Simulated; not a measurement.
# CoSi2 (Fm-3m): pressure against volume, fitted and tested on a withheld row

The database entry behind the starting cell differs from later determinations by our own check (0.1 to 0.3 % short, probably kX units), so it need not match the best structure at ambient conditions.

System: CoSi2 (Fm-3m), 2 Si and 1 Co in the cell. From the study “Phonons of CoSi2 (Fm-3m) against volume”.

Method: DFT PBEsol, scalar-relativistic, plane waves, PAW; PAW set soft_1. Settings shared by all rows: cutoff 420 eV. The runs are without spin polarisation, although the cell has an odd electron count. The PAW files were made for PBE; the program adapts parts of them to the functional of the run, but their partial waves stay those of PBE, an approximation that was not tested in this session. Only the zone centre was solved, so an instability at another wavevector cannot show here.

Each row is one cell with its response, relaxed at fixed volume as far as symmetry leaves anything free; energies are extrapolated to zero smearing, and E0 is that at rest; shape and atoms are relaxed in each cell where symmetry leaves them free; all runs use 16×16×16 k points and Methfessel-Paxton smearing of 0.2 eV.

Computed values, one withheld:

```csv
volume (Å³/atom),pressure (GPa)
11.245,25.88
11.495,19.52
11.745,13.82
11.995,8.70
12.245,4.11
12.37,?
12.495,0.00
12.745,-3.69
12.995,-6.99
13.244,-9.94
```

**Question.** Fit the rows given and predict the pressure at volume = 12.37 Å³/atom.

**Law.** The bulk modulus is B = −dP/d ln V, and it changes with volume, so the pressure is fitted as a parabola in u = ln(V/12.37). In symbols, P = c0 + c1 u + c2 u², with pressure in GPa.

**Fit.** Least squares on 9 rows gives c0 = 1.9703, c1 = -205.438 and c2 = 468.034.

| volume (Å³/atom) | u | computed | fit | computed − fit |
| --- | --- | --- | --- | --- |
| 11.245 | -0.095351 | 25.88 | 25.814 | 0.066 |
| 11.495 | -0.073362 | 19.52 | 19.561 | -0.041 |
| 11.745 | -0.051847 | 13.82 | 13.880 | -0.060 |
| 11.995 | -0.030784 | 8.70 | 8.738 | -0.038 |
| 12.245 | -0.010156 | 4.11 | 4.105 | 0.005 |
| 12.495 | 0.010054 | 0.00 | -0.048 | 0.048 |
| 12.745 | 0.029865 | -3.69 | -3.748 | 0.058 |
| 12.995 | 0.04929 | -6.99 | -7.019 | 0.029 |
| 13.244 | 0.06827 | -9.94 | -9.874 | -0.066 |

At V = 12.37, where u = 0, the slope gives B = −dP/d ln V = 205 GPa. The fit crosses zero pressure at u = 0.00981, V = 12.49 Å³/atom.

**Prediction.** At volume = 12.37 Å³/atom, u = 0, so the law predicts 1.970 GPa. The computed value is 2.00 GPa, 0.030 above the prediction. The row lies between fitted rows, so this is an interpolation. The miss is smaller than the rms residual of the fit, 0.049.

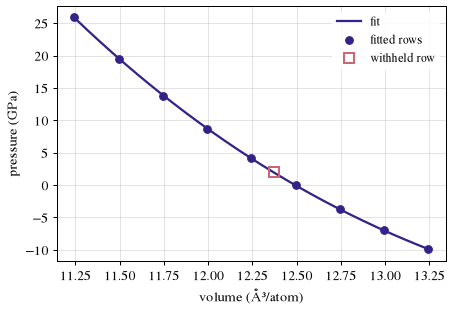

The rows, the fitted law and the withheld row.

Measured cost of this study's runs, whether or not they are used above (PBEsol, CoSi2, 3 atoms, cutoff 420 eV), all on 4 threads of Intel Xeon Platinum 8559C (Emerald Rapids), shared host:

| run | k-mesh | runs | wall time |
| --- | --- | --- | --- |
| cell relaxation | 14×14×14 | 1 | 3.5 s |
| cell relaxation | 16×16×16 | 1 | 3.5 s |
| DFPT phonons | 16×16×16 | 10 | 9.6 to 11 s each |
| SCF | 16×16×16 | 9 | 1 to 1.1 s each |

[Logs are printed without paths, hosts, clocks, repeated set-up lines and the standing remarks that a program may print on its own settings, such as how far it seeks lower states.]

[Hosts, paths, dates, database ids (printed as entryN), source tags and the programs' standing remarks are cut or masked in the printed files.]
